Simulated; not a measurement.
# Relaxation around Sb on the Al site in AlP

Sb on the Al site in AlP, a crystal with space group F4̄3m: neutral, in a supercell of 54 atoms. The atoms were relaxed with r²SCAN.

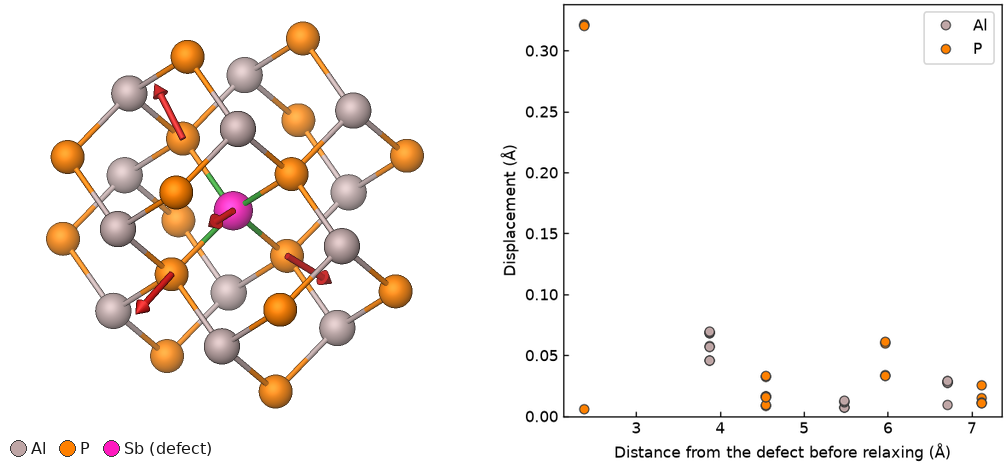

Left: the surroundings of the defect before relaxing, with arrows 5 times as long as the displacements. Right: how far each other atom moves.

The nearest neighbours of the Sb atom are four P. Their distance from it grows from 2.37 to 2.62 Å on average. Sb itself leaves the site's centre by 0.21 Å. The largest displacement of another atom is 0.32 Å; beyond 5.8 Å, half the shortest distance between a defect and its periodic image, no atom moves by more than 0.07 Å.

Run time: 6.6 min on 4 threads of Arm Neoverse V1, shared host (relaxation of atoms, r2SCAN, Al26SbP27, 54 atoms, k-mesh 2×2×2, cutoff 500 eV).
